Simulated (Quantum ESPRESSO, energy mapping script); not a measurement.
## NiHO2 monolayer: J from the energies of magnetic orders

How strongly do the moments of NiHO2 monolayer couple under PBE+U (6.9 eV), QE, GBRV? The plan is to run several orders and fit a Heisenberg model.

Program: Quantum ESPRESSO 7.5. Level of theory: PBE with U = 6.9 eV on Ni d, ortho-atomic projectors; plane waves, U on orthogonalised atomic orbitals unless named otherwise, collinear spin, no spin–orbit coupling. Results are calculated unless marked as measured.

### 1. The structure

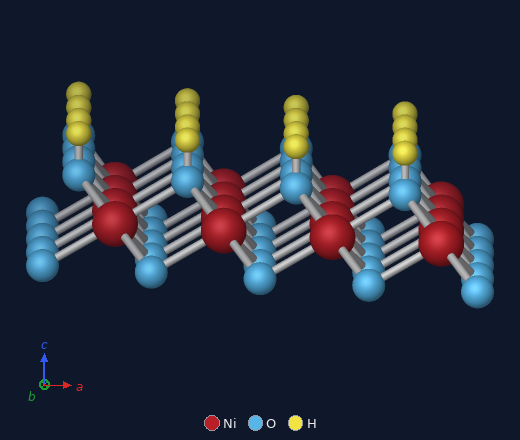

The cell as given, nearly edge on (nickel red, oxygen blue, hydrogen yellow). 4×4×1 cells are drawn. Bonds to atoms that aren't drawn are left out. Some periodic images of atoms are drawn too.

The cell holds 4 atoms: 1 Ni, 2 O and 1 H. Its edges and angles: a = 2.979 Å, b = 2.979 Å, c = 17.990 Å, α = 90.0°, β = 90.0°, γ = 120.0°. It derives from NiHO2. one layer cut from the bulk crystal, unrelaxed, 15 A of vacuum. Vacuum lies along c.

The cell comes from a database of computed structures, and need not be the one that the compound takes in experiment.

A Hubbard U penalises fractional filling of the shell. It raises the cost of virtual hops to the neighbours, so couplings that rest on such hops usually weaken. These runs use Quantum ESPRESSO.

### 2. A first run with parallel moments

One run in the crystal's own cell, under PBE with U = 5.1 eV on Ni d, ortho-atomic projectors, Quantum ESPRESSO with GBRV potentials, shows which elements keep a moment. Transition or f elements with 0.3 μB or more enter the spin model; moments induced on other atoms do not.

pw.in reads:

```
&control
  calculation = 'scf'
  prefix = 'pw'
  outdir = './tmp/'
  pseudo_dir = './pseudo/'
  verbosity = 'low'
/
&system
  ibrav = 0
  nat = 4
  ntyp = 3
  ecutwfc = 45
  ecutrho = 360
  nbnd = 25
  occupations = 'smearing'
  smearing = 'fd'
  degauss = 0.00367493
  nspin = 2
  starting_magnetization(1) = 0.1111
/
&electrons
  conv_thr = 1.0e-08
  electron_maxstep = 120
  mixing_beta = 0.3
  mixing_mode = 'plain'
/
ATOMIC_SPECIES
  Ni 58.6934 Ni.upf
  O 15.9990 O.upf
  H 1.0080 H.upf
CELL_PARAMETERS angstrom
  2.97855914 0.00000029 0.00000000
  -1.48927982 2.57950774 0.00000000
  0.00000000 0.00000000 17.99039200
ATOMIC_POSITIONS crystal
  Ni 0.66666700 0.33333300 0.47201400
  O 0.00000033 0.99999967 0.41688900
  O 0.33333367 0.66666633 0.52845400
  H 0.33333367 0.66666633 0.58311100
K_POINTS automatic
  8 8 1 0 0 0
HUBBARD {ortho-atomic}
U Ni-3d 5.1
```

Run with:

```sh
OMP_NUM_THREADS=1 mpirun -n 8 pw.x -nk 8 -in pw.in > pw.out
```

Log:

```text
Program PWSCF v.7.5 starts
[...]
unit-cell volume          =     932.7823 (a.u.)^3
     number of atoms/cell      =            4
[...]
number of electrons       =        31.00
     number of Kohn-Sham states=           25
     kinetic-energy cutoff     =      45.0000  Ry
     charge density cutoff     =     360.0000  Ry
     scf convergence threshold =      1.0E-08
[...]
Exchange-correlation=  SLA  PW   PBX  PBC
[...]
Hubbard projectors: ortho-atomic
     Hubbard parameters of DFT+U (Dudarev formulation) in eV:
[...]
atomic species   magnetization
[...]
6 Sym. Ops. (no inversion) found
[...]
number of k points=    10  Fermi-Dirac smearing, width (Ry)=  0.0037
[...]
Number of occupied Hubbard levels =    8.0000
     Atomic wfc used for Hubbard projectors are orthogonalized
[...]
iteration #  1     ecut=    45.00 Ry     beta= 0.30
[...]
Number of occupied Hubbard levels =    2.6249
     total energy              =    -391.10588504 Ry
     estimated scf accuracy    <      45.76807915 Ry
     total magnetization       =     2.50 Bohr mag/cell
     absolute magnetization    =     2.51 Bohr mag/cell
     iteration #  2     ecut=    45.00 Ry     beta= 0.30
[...]
total energy              =    -408.13741791 Ry
     estimated scf accuracy    <      26.28378717 Ry
     total magnetization       =     0.12 Bohr mag/cell
     absolute magnetization    =     0.18 Bohr mag/cell
     iteration #  3     ecut=    45.00 Ry     beta= 0.30
[...]
total energy              =    -408.78160224 Ry
     estimated scf accuracy    <       9.64973259 Ry
     total magnetization       =     0.42 Bohr mag/cell
     absolute magnetization    =     0.43 Bohr mag/cell
[...]
total energy              =    -408.79416283 Ry
[...]
iteration # 20     ecut=    45.00 Ry     beta= 0.30
[...]
total energy              =    -408.79416292 Ry
     estimated scf accuracy    <       0.00000002 Ry
     total magnetization       =     1.00 Bohr mag/cell
     absolute magnetization    =     1.90 Bohr mag/cell
     iteration # 21     ecut=    45.00 Ry     beta= 0.30
[...]
Magnetic moment per site  (integrated on atomic sphere of radius R)
     atom   1 (R=0.275)  charge= 15.3742  magn=  1.3442
     atom   2 (R=0.136)  charge=  1.9556  magn= -0.1669
     atom   3 (R=0.136)  charge=  2.0051  magn=  0.0187
     atom   4 (R=0.136)  charge=  0.4052  magn=  0.0033
     End of self-consistent calculation
     =================== HUBBARD OCCUPATIONS ===================
     ------------------------ ATOM    1 ------------------------
     Tr[ns(  1)] (up, down, total) =   4.78320  3.40864  8.19183
     Atomic magnetic moment for atom   1 =   1.37456
     SPIN  1
     eigenvalues:
       0.905  0.905  0.990  0.990  0.994
     eigenvectors (columns):
       0.000  0.000 -0.000  0.000  1.000
       0.100 -0.783  0.518  0.329 -0.000
[...]
occupation matrix ns (before diag.):
[...]
SPIN  2
     eigenvalues:
[...]
eigenvectors (columns):
[...]
occupation matrix ns (before diag.):
[...]
-0.000 -0.000  0.376  0.703  0.000
      -0.000  0.376  0.000  0.000  0.703
     Number of occupied Hubbard levels =    8.1918
 ------ SPIN UP ------------
          k = 0.0000 0.0000 0.0000 (  4717 PWs)   bands (ev):
  -106.4136 -66.8284 -66.8284 -66.6383 -22.6406 -18.9642 -10.6456  -8.5081
    -8.5081  -6.6364  -6.5824  -6.5824  -3.9358  -3.9358  -3.2206  -1.2671
    -1.2671  -0.5377   2.1020   3.4435   4.6476   4.8023   6.2616   6.7332
     7.7733
          k =-0.0000 0.1443 0.0000 (  4701 PWs)   bands (ev):
[...]
8.1352
          k =-0.0000 0.2887 0.0000 (  4752 PWs)   bands (ev):
[...]
8.8452
          k =-0.0000 0.4330 0.0000 (  4730 PWs)   bands (ev):
[...]
k = 0.0000-0.5774 0.0000 (  4740 PWs)   bands (ev):
[...]
k = 0.1250 0.2165 0.0000 (  4726 PWs)   bands (ev):
[...]
k = 0.1250 0.3608 0.0000 (  4745 PWs)   bands (ev):
[...]
------ SPIN DOWN ----------
[...]
k =-0.0000 0.1443 0.0000 (  4701 PWs)   bands (ev):
[...]
k =-0.0000 0.2887 0.0000 (  4752 PWs)   bands (ev):
[...]
k =-0.0000 0.4330 0.0000 (  4730 PWs)   bands (ev):
[...]
k = 0.0000-0.5774 0.0000 (  4740 PWs)   bands (ev):
[...]
k = 0.2500 0.4330 0.0000 (  4782 PWs)   bands (ev):
[...]
9.8866
          k = 0.2500 0.5774 0.0000 (  4802 PWs)   bands (ev):
[...]
-7.1557  -6.4852  -5.3367  -5.1698  -4.8813  -4.3290  -3.4007   0.7089
     0.8201   4.5909   5.9012   7.7715   8.5909   8.7484   9.5626  10.0367
    10.1945
     the Fermi energy is    -2.0489 ev
!    total energy              =    -408.79416294 Ry
     estimated scf accuracy    <          5.0E-09 Ry
     smearing contrib. (-TS)   =      -0.00070563 Ry
     internal energy E=F+TS    =    -408.79345731 Ry
     The total energy is F=E-TS. E is the sum of the following terms:
     one-electron contribution =   -2033.01196164 Ry
     hartree contribution      =    1019.44021659 Ry
     xc contribution           =     -50.71023603 Ry
     ewald contribution        =     655.38385867 Ry
     Hubbard energy            =       0.10466510 Ry
     total magnetization       =     1.00 Bohr mag/cell
     absolute magnetization    =     1.90 Bohr mag/cell
     convergence has been achieved in  21 iterations
=------------------------------------------------------------------------------=
   JOB DONE.
=------------------------------------------------------------------------------=
```

The job ended after 19 s (8 MPI ranks of Arm Neoverse V2, shared host; peak memory 1.4 GiB).

Spin moment in the sphere by atom:

| atom | spin moment in the sphere (μB) |
| --- | --- |
| Ni1 | 1.34 |
| O2 | -0.17 |
| O3 | 0.02 |
| H4 | 0.00 |

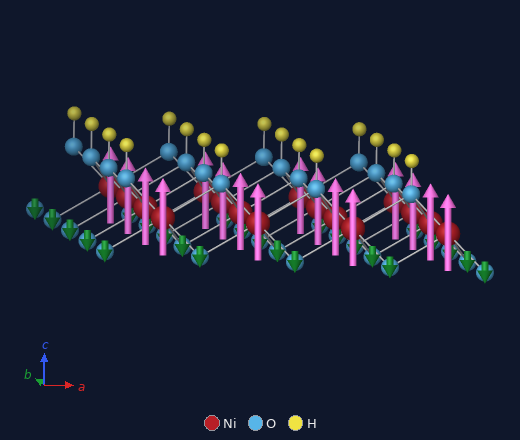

Spin moment in the sphere as arrows, the longest 1.34 μB. Up and down stand for the sign. Arrows give size and sign along the axis of quantisation, drawn up and down the page. Each arrow also spans its atom, so small moments look longer than they are. The two directions have two colours. Bonds to atoms that aren't drawn are left out. 4×4×1 cells are drawn. Some periodic images of atoms are drawn too.

The run ends ferromagnetic; Ni carries the moments.

### 3. Run 1 (parallel; cell A, 8 atoms)

Each cell gets its own parallel run on the same mesh, so that most of the mesh error cancels in the differences.

The potential files are GBRV's for PBE; pw.x takes the functional from them.

pw.in reads:

```
&control
  calculation = 'scf'
  prefix = 'pw'
  outdir = './tmp/'
  pseudo_dir = './pseudo/'
  verbosity = 'low'
/
&system
  ibrav = 0
  nat = 8
  ntyp = 3
  ecutwfc = 45
  ecutrho = 360
  nbnd = 46
  occupations = 'smearing'
  smearing = 'fd'
  degauss = 0.00367493
  nspin = 2
  starting_magnetization(1) = 0.1111
/
&electrons
  conv_thr = 2.0e-08
  electron_maxstep = 120
  mixing_beta = 0.3
  mixing_mode = 'plain'
/
ATOMIC_SPECIES
  Ni 58.6934 Ni.upf
  O 15.9990 O.upf
  H 1.0080 H.upf
CELL_PARAMETERS angstrom
  2.97855914 0.00000029 0.00000000
  -2.97855964 5.15901547 0.00000000
  0.00000000 0.00000000 17.99039200
ATOMIC_POSITIONS crystal
  Ni 0.66666700 0.16666650 0.47201400
  Ni 0.66666700 0.66666650 0.47201400
  O 0.00000033 0.49999983 0.41688900
  O 0.00000033 0.99999983 0.41688900
  O 0.33333367 0.33333317 0.52845400
  O 0.33333367 0.83333317 0.52845400
  H 0.33333367 0.33333317 0.58311100
  H 0.33333367 0.83333317 0.58311100
K_POINTS automatic
  12 6 1 0 0 0
HUBBARD {ortho-atomic}
U Ni-3d 6.9
```

Log:

```text
[banner, memory and clock lines left out]
Program PWSCF v.7.5 starts
[...]
unit-cell volume          =    1865.5647 (a.u.)^3
     number of atoms/cell      =            8
[...]
number of electrons       =        62.00
     number of Kohn-Sham states=           46
     kinetic-energy cutoff     =      45.0000  Ry
     charge density cutoff     =     360.0000  Ry
     scf convergence threshold =      2.0E-08
[...]
Exchange-correlation=  SLA  PW   PBX  PBC
[...]
Hubbard projectors: ortho-atomic
     Hubbard parameters of DFT+U (Dudarev formulation) in eV:
[...]
atomic species   magnetization
[...]
2 Sym. Ops. (no inversion) found
[...]
number of k points=    25  Fermi-Dirac smearing, width (Ry)=  0.0037
[...]
Number of occupied Hubbard levels =   16.0000
     Atomic wfc used for Hubbard projectors are orthogonalized
[...]
iteration #  1     ecut=    45.00 Ry     beta= 0.30
[...]
Number of occupied Hubbard levels =    6.0732
     total energy              =    -787.04244844 Ry
     estimated scf accuracy    <      81.11869274 Ry
     total magnetization       =     5.71 Bohr mag/cell
     absolute magnetization    =     5.77 Bohr mag/cell
     iteration #  2     ecut=    45.00 Ry     beta= 0.30
[...]
total energy              =    -815.28587446 Ry
     estimated scf accuracy    <      48.71613720 Ry
     total magnetization       =     0.42 Bohr mag/cell
     absolute magnetization    =     0.50 Bohr mag/cell
     iteration #  3     ecut=    45.00 Ry     beta= 0.30
[...]
total energy              =    -816.90082198 Ry
     estimated scf accuracy    <      16.12152944 Ry
     total magnetization       =     1.15 Bohr mag/cell
     absolute magnetization    =     1.22 Bohr mag/cell
     iteration #  4     ecut=    45.00 Ry     beta= 0.30
[...]
total energy              =    -817.17510469 Ry
     estimated scf accuracy    <       5.94553989 Ry
     total magnetization       =     2.00 Bohr mag/cell
     absolute magnetization    =     2.01 Bohr mag/cell
     iteration #  5     ecut=    45.00 Ry     beta= 0.30
[...]
total energy              =    -817.46952895 Ry
     estimated scf accuracy    <       2.02000161 Ry
     total magnetization       =     2.03 Bohr mag/cell
     absolute magnetization    =     2.14 Bohr mag/cell
     iteration #  6     ecut=    45.00 Ry     beta= 0.30
[...]
total energy              =    -816.68863140 Ry
     estimated scf accuracy    <       8.68759597 Ry
     total magnetization       =     1.68 Bohr mag/cell
     absolute magnetization    =     1.69 Bohr mag/cell
     iteration #  7     ecut=    45.00 Ry     beta= 0.30
[...]
total energy              =    -817.43574407 Ry
     estimated scf accuracy    <       0.30527485 Ry
     total magnetization       =     2.00 Bohr mag/cell
     absolute magnetization    =     2.67 Bohr mag/cell
     iteration #  8     ecut=    45.00 Ry     beta= 0.30
[...]
total energy              =    -817.48315287 Ry
     estimated scf accuracy    <       0.08705203 Ry
     total magnetization       =     2.00 Bohr mag/cell
     absolute magnetization    =     3.10 Bohr mag/cell
     iteration #  9     ecut=    45.00 Ry     beta= 0.30
[...]
total energy              =    -817.49608939 Ry
     estimated scf accuracy    <       0.05541538 Ry
     total magnetization       =     2.00 Bohr mag/cell
     absolute magnetization    =     3.42 Bohr mag/cell
     iteration # 10     ecut=    45.00 Ry     beta= 0.30
[...]
total energy              =    -817.50794233 Ry
     estimated scf accuracy    <       0.02479993 Ry
     total magnetization       =     2.00 Bohr mag/cell
     absolute magnetization    =     3.52 Bohr mag/cell
[...]
total energy              =    -817.52137166 Ry
[...]
iteration # 22     ecut=    45.00 Ry     beta= 0.30
[...]
total energy              =    -817.52137198 Ry
     estimated scf accuracy    <       0.00000027 Ry
     total magnetization       =     2.00 Bohr mag/cell
     absolute magnetization    =     4.31 Bohr mag/cell
     iteration # 23     ecut=    45.00 Ry     beta= 0.30
[...]
total energy              =    -817.52137221 Ry
     estimated scf accuracy    <       0.00000013 Ry
     total magnetization       =     2.00 Bohr mag/cell
     absolute magnetization    =     4.31 Bohr mag/cell
     iteration # 24     ecut=    45.00 Ry     beta= 0.30
[...]
total energy              =    -817.52137229 Ry
     estimated scf accuracy    <       0.00000007 Ry
[...]
-22.5345 -21.9758 -18.9019 -18.4666 -10.7086 -10.5542  -9.2768  -9.2768
    -9.1747  -8.8910  -7.6001  -7.6001  -7.5803  -7.3797  -7.2694  -6.7563
    -6.5302  -5.0058  -4.5931  -3.9241  -3.9241  -3.2586  -2.3050  -1.6839
    -1.3820  -1.3820  -0.4671   2.1384   3.4570   3.7699   4.6548   4.7870
     4.9492   6.2672   6.7342   7.4416   7.7254   7.7763
          k =-0.0000 0.0962 0.0000 (  9419 PWs)   bands (ev):
  -106.5556-106.5542 -66.9857 -66.9708 -66.9673 -66.9662 -66.7872 -66.7847
[... cut ...]
    -8.8512  -8.8512  -7.6043  -7.6043  -7.3678  -7.3678  -6.8712  -6.8712
    -6.3678  -6.3678  -5.1297  -5.1297  -4.4282  -4.4282  -2.3104  -2.3104
    -1.8224  -1.8223   3.5456   3.5457   5.4129   5.4129   6.8933   6.8933
     8.2093   8.2093   8.5523   8.5523   8.6934   8.6934
          k =-0.5000-0.0962 0.0000 (  9564 PWs)   bands (ev):
  -106.5541-106.5540 -66.9844 -66.9844 -66.9739 -66.9739 -66.7845 -66.7845
   -21.9771 -21.9771 -18.4636 -18.4636 -10.5286 -10.5286  -9.0809  -9.0809
    -8.6608  -8.6608  -7.7218  -7.7218  -7.5722  -7.5722  -6.9169  -6.9169
    -6.2950  -6.2950  -5.1651  -5.1651  -4.1948  -4.1948  -2.3660  -2.3660
[...]
7.8948   7.8948   8.6500   8.6500   8.8794   8.8794
          k =-0.5000-0.5774 0.0000 (  9564 PWs)   bands (ev):
  -106.5540-106.5540 -66.9831 -66.9831 -66.9752 -66.9752 -66.7845 -66.7845
[...]
7.8128   7.8128   8.4546   8.4546   8.7555   8.7555
 ------ SPIN DOWN ----------
          k = 0.0000 0.0000 0.0000 (  9457 PWs)   bands (ev):
  -104.4522-104.4504 -64.9194 -64.9012 -64.8952 -64.8952 -64.8070 -64.8037
[...]
5.0002   6.2748   6.7721   7.4947   7.7543   7.8102
          k =-0.0000 0.0962 0.0000 (  9419 PWs)   bands (ev):
  -104.4521-104.4505 -64.9177 -64.9008 -64.8968 -64.8956 -64.8068 -64.8039
[...]
5.7955   6.2913   6.5247   6.9368   7.4481   7.9761
          k =-0.0000 0.1925 0.0000 (  9457 PWs)   bands (ev):
  -104.4517-104.4508 -64.9133 -64.9013 -64.8997 -64.8967 -64.8062 -64.8045
[...]
5.5334   6.0299   7.0956   7.1387   7.2698   7.4129
          k = 0.0000-0.2887 0.0000 (  9504 PWs)   bands (ev):
  -104.4513-104.4513 -64.9073 -64.9073 -64.8982 -64.8982 -64.8054 -64.8054
[...]
6.0886   6.0886   6.3871   6.3871   7.8869   7.8870
          k = 0.0833 0.0481 0.0000 (  9454 PWs)   bands (ev):
  -104.4521-104.4504 -64.9185 -64.9021 -64.8968 -64.8956 -64.8068 -64.8037
[...]
5.4697   6.5247   6.9289   6.9368   7.9761   8.2507
          k = 0.0833 0.1443 0.0000 (  9488 PWs)   bands (ev):
  -104.4518-104.4506 -64.9156 -64.9012 -64.8998 -64.8965 -64.8064 -64.8041
[...]
5.3781   6.6745   6.9545   7.1521   7.2588   7.8183
          k = 0.0833 0.2406 0.0000 (  9491 PWs)   bands (ev):
[...]
k = 0.1667 0.0962 0.0000 (  9509 PWs)   bands (ev):
[...]
k = 0.1667 0.1925 0.0000 (  9497 PWs)   bands (ev):
[...]
k = 0.1667 0.2887 0.0000 (  9452 PWs)   bands (ev):
[...]
k = 0.1667 0.0000 0.0000 (  9512 PWs)   bands (ev):
[...]
k = 0.2500 0.1443 0.0000 (  9534 PWs)   bands (ev):
[...]
k = 0.2500 0.2406 0.0000 (  9512 PWs)   bands (ev):
[...]
k = 0.2500-0.0481 0.0000 (  9541 PWs)   bands (ev):
[...]
k = 0.3333 0.1925 0.0000 (  9512 PWs)   bands (ev):
[...]
k = 0.3333 0.2887 0.0000 (  9524 PWs)   bands (ev):
[...]
k = 0.3333-0.0962 0.0000 (  9556 PWs)   bands (ev):
[...]
k = 0.3333 0.0000 0.0000 (  9538 PWs)   bands (ev):
[...]
k = 0.4167 0.2406 0.0000 (  9507 PWs)   bands (ev):
[...]
k = 0.4167 0.4330 0.0000 (  9548 PWs)   bands (ev):
[...]
k = 0.4167-0.0481 0.0000 (  9562 PWs)   bands (ev):
  -104.4506-104.4502 -64.9151 -64.9133 -64.9082 -64.9025 -64.8042 -64.8034
[...]
7.6970   7.7656   8.0271   8.2183   9.0404   9.2000
          k =-0.5000-0.2887 0.0000 (  9480 PWs)   bands (ev):
  -104.4504-104.4504 -64.9194 -64.9194 -64.9012 -64.9012 -64.8037 -64.8037
[...]
7.7543   7.7543   8.6180   8.6180   8.8551   8.8552
          k =-0.5000-0.1925 0.0000 (  9542 PWs)   bands (ev):
  -104.4504-104.4504 -64.9185 -64.9185 -64.9021 -64.9021 -64.8037 -64.8037
[...]
8.2507   8.2507   8.6394   8.6394   8.7875   8.7875
          k =-0.5000-0.0962 0.0000 (  9564 PWs)   bands (ev):
  -104.4504-104.4504 -64.9163 -64.9163 -64.9043 -64.9043 -64.8037 -64.8037
[...]
1.6019   1.6020   3.4441   3.4441   6.2270   6.2270   6.7134   6.7134
     7.9170   7.9170   8.7578   8.7579   8.8688   8.8688
          k =-0.5000-0.5774 0.0000 (  9564 PWs)   bands (ev):
  -104.4504-104.4504 -64.9148 -64.9148 -64.9058 -64.9057 -64.8037 -64.8037
   -21.8790 -21.8790 -19.1624 -19.1624  -9.9693  -9.9693  -8.1768  -8.1768
    -7.3013  -7.3013  -6.5515  -6.5515  -6.0790  -6.0789  -5.5021  -5.5021
    -5.1547  -5.1547  -4.5207  -4.5207  -3.4831  -3.4831   1.3801   1.3801
     1.5619   1.5620   3.3575   3.3575   6.2535   6.2535   7.2552   7.2552
     7.8413   7.8413   8.5340   8.5340   8.7395   8.7396
     the Fermi energy is    -2.1535 ev
!    total energy              =    -817.52137239 Ry
     estimated scf accuracy    <          9.0E-09 Ry
     smearing contrib. (-TS)   =      -0.00212272 Ry
     internal energy E=F+TS    =    -817.51924966 Ry
     The total energy is F=E-TS. E is the sum of the following terms:
     one-electron contribution =   -4065.84811601 Ry
     hartree contribution      =    2038.81644163 Ry
     xc contribution           =    -101.48332955 Ry
     ewald contribution        =    1310.76772056 Ry
     Hubbard energy            =       0.22803371 Ry
     total magnetization       =     2.00 Bohr mag/cell
     absolute magnetization    =     4.31 Bohr mag/cell
     convergence has been achieved in  26 iterations
```

Wall time 2.5 min (8 MPI ranks); peak memory 2.8 GiB.

Spin moment in the sphere by atom:

```
atom  spin moment in the sphere (μB)
 Ni1                            1.48
 Ni2                            1.48
  O3                           -0.21
  O4                           -0.21
  O5                            0.01
  O6                            0.01
  H7                            0.00
  H8                            0.00
```

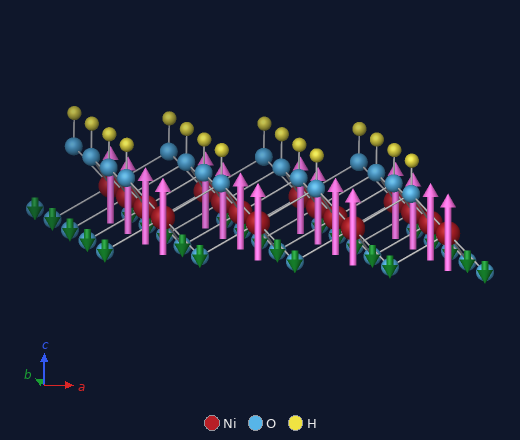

Spin moment in the sphere as arrows, the longest 1.48 μB. Up and down stand for the sign. Arrows give size and sign along the axis of quantisation, drawn up and down the page. Each arrow also spans its atom, so small moments look longer than they are. The two directions have two colours. Bonds to atoms that aren't drawn are left out. 4×2×1 cells are drawn. Some periodic images of atoms are drawn too.

The run ends ferromagnetic.

[end of part 1 of 2]

[Logs and program files are shortened in this print: banners, set-up blocks, solver, clock and traceback lines can be left out without a mark of their own.]

[Logs are printed without paths, hosts, clocks, repeated set-up lines and the standing remarks that a program may print on its own settings, such as how far it seeks lower states.]

[Hosts, paths, dates, database ids (printed as entryN), source tags and the programs' standing remarks are cut or masked in the printed files.]

[Where a cell is said to come from a database of computed structures, the database is the Materials Project.]
